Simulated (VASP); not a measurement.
# AlNb₂C: electron bands

AlNb₂C (space group P6₃/mmc, No. 194), with a = 3.164 Å and c = 14.121 Å. These bands were calculated in VASP with the r²SCAN functional (11 × 11 × 3 k-points). Dots are the computed points. Zero is the Fermi level.

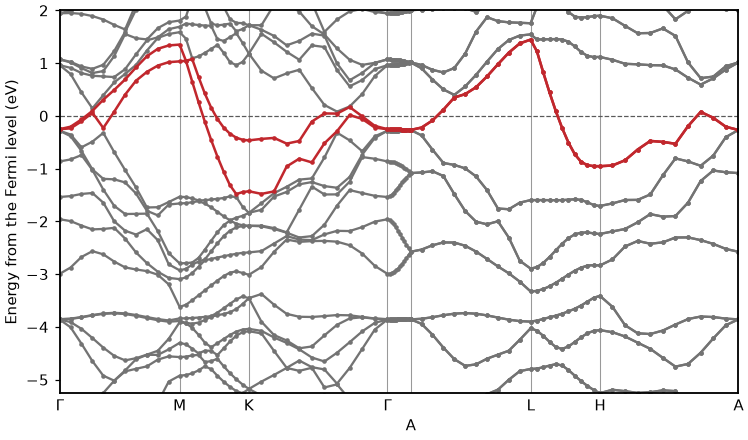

Two bands cross the Fermi level on these lines, so there is no gap. The lowest of them runs from −1.48 eV between K and M (about 18 % of the way from K) to 1.45 eV at L. Another, higher up, runs from −0.95 eV at H to 1.45 eV at L.

Measured cost: 11 min on 8 MPI ranks of AMD EPYC 7R13 (Zen 3), shared host (VASP, SCF and bands, r2SCAN, Nb2AlC, 8 atoms, k-mesh 11×11×3, cutoff 520 eV).
